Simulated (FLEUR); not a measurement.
# Energy of TiNi against its magnetic moment

TiNi (space group Pm3̄m, No. 221), with a = 3.015 Å. The total spin moment was held at a series of values (the cell holds 2 atoms), computed with PBE in FLEUR (12 × 12 × 12 k-points). Energies count from the state without a moment.

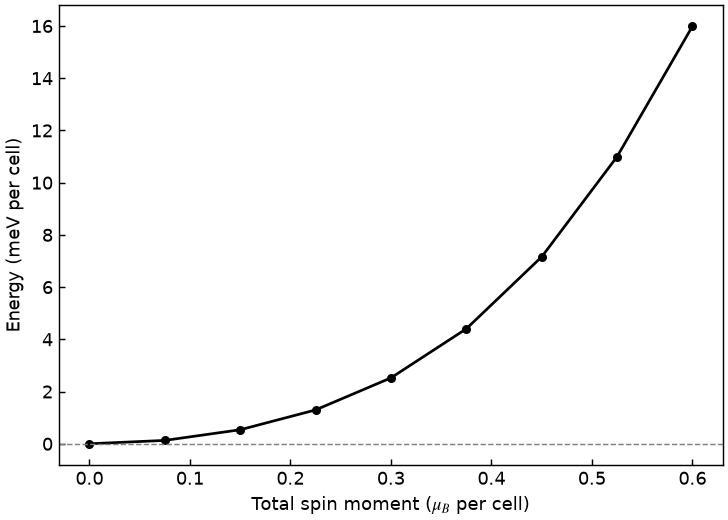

Any uniform moment costs energy: at this level the crystal isn't a ferromagnet. A moment of 0.07 μB per cell costs 0.13 meV. Only uniform moments are compared here; antiferromagnetic orders would need separate runs.

Wall times in the study that this comes from, which may hold more runs than are used here (FLEUR, SCF, TiNi, 2 atoms, k-mesh 12×12×12), all on 4 MPI ranks of Intel Xeon Platinum 8559C (Emerald Rapids), shared host:

| level | runs | wall time |
| --- | --- | --- |
| PBE, LAPW, spin-polarised | 9 | 11 to 32 s each |
| PBE, LAPW | 1 | 9.6 s |
